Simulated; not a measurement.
# Structure of Cr₃Se₄

Cr₃Se₄, monoclinic, space group C2/m (No. 12); a = 13.379 Å, b = 3.670 Å, c = 6.415 Å and β = 117.1°. The picture shows the structure after relaxing cell and atoms with r²SCAN.

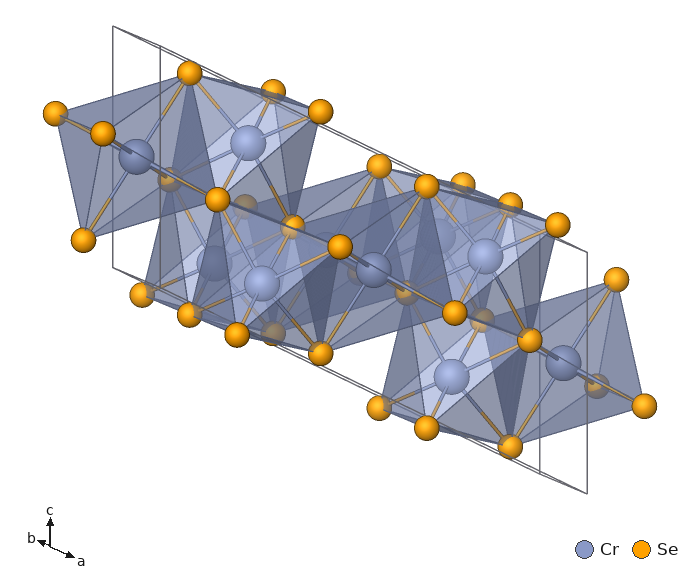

The Cr atoms sit inside the shaded polyhedra. The frame is the conventional cell. Atoms beyond the cell are drawn where they complete the neighbours of those inside.

Each Cr has six Se neighbours, 2.50–2.65 Å away, at the corners of an octahedron. The CrSe₆ octahedra share faces, edges and corners with one another. The bonds link all atoms into one three-dimensional net.

With 2 formula units in a cell of 280.3 Å³ the density is 5.59 g/cm³. The structure is taken as given: this run doesn't tell whether it is the form that the compound takes at room conditions.

Measured cost: 15 min on 4 threads of Arm Neoverse V1, shared host (cell relaxation, r2SCAN, spin-polarised, Cr3Se4, 7 atoms, k-mesh 11×11×7, cutoff 500 eV).
